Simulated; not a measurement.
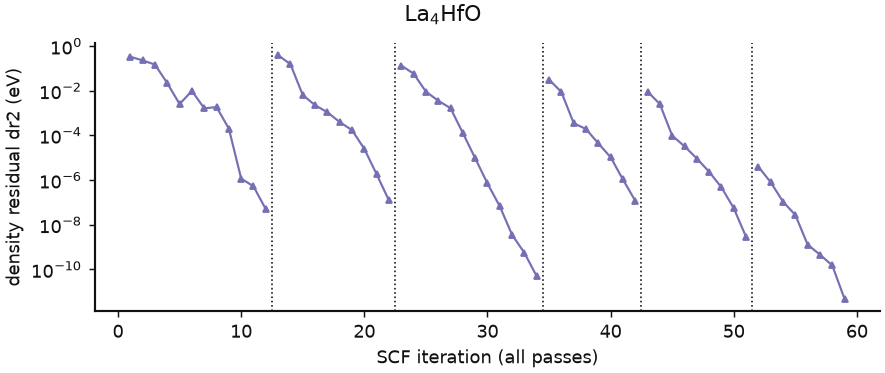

The plot shows the SCF iterations of a calculation: density residual dr2. Each stretch between dotted lines is the SCF of one geometry step of a relaxation. The starting density is a sum of atomic densities corrected by a trained network. Pass 6 re-solves the same geometry on a plane-wave basis chosen afresh for the new cell.

La$_{4}$HfO (6 atoms in the cell), run with an electronic-structure code.

```
crystal:
  lattice:
    - [4.9400825467, 0.0, 0.0]
    - [0.0, 4.9400825467, 0.0]
    - [0.0, 0.0, 7.0638094281]
  atoms:
    - { symbol: La, position: [0.5, 0.0, 0.7224957829] }
    - { symbol: La, position: [0.0, 0.5, 0.2775042171] }
    - { symbol: La, position: [0.5, 0.0, 0.2775042171] }
    - { symbol: La, position: [0.0, 0.5, 0.7224957829] }
    - { symbol: Hf, position: [0.0, 0.0, 0.0] }
    - { symbol: O, position: [0.5, 0.5, 0.5] }
basis:
  ecutwfc: 420
kpoints:
  mp_grid: { grid: [8, 8, 6] }
hamiltonian:
  xc: pbe
scf:
  occupations: { method: methfessel_paxton, width: 1.0 }
  max_iter: 75
output:
  forces: true
  eigenvalues: true
  stress: true
relax:
  adjacent_minimum: "off"
  f_tol: 0.01
  max_steps: 80
  cell: { stress_tol: 0.05 }
```

Command:
```bash
dft run input.yaml --threads 1 --pin off --max-ram 2560MiB --backend cpu --events-out ev --progress --plain --runs-dir out
```

How did this run end?

Answer. The run converged; it took 59 iterations in all. There are 6 passes, of 12, 10, 12, 8, 9 and 8 iterations. In pass 1 (steps counted along the axis), the residual comes down, with one marked jump up, by a factor of about 4, at step 6. The relaxation met its thresholds.

Is anything amiss with this input?

Answer. The input holds a fault (a smearing of electronvolts). The SCF closed all the same, which doesn't make the results meaningful for the real system.

Timing: the run behind this (6 atoms in its input) took 3 min (wall time) on one thread of AMD EPYC 9R45 (Zen 5), with a peak memory of 1.1 GiB. The host was shared, so the time is rough. The program was a development build.
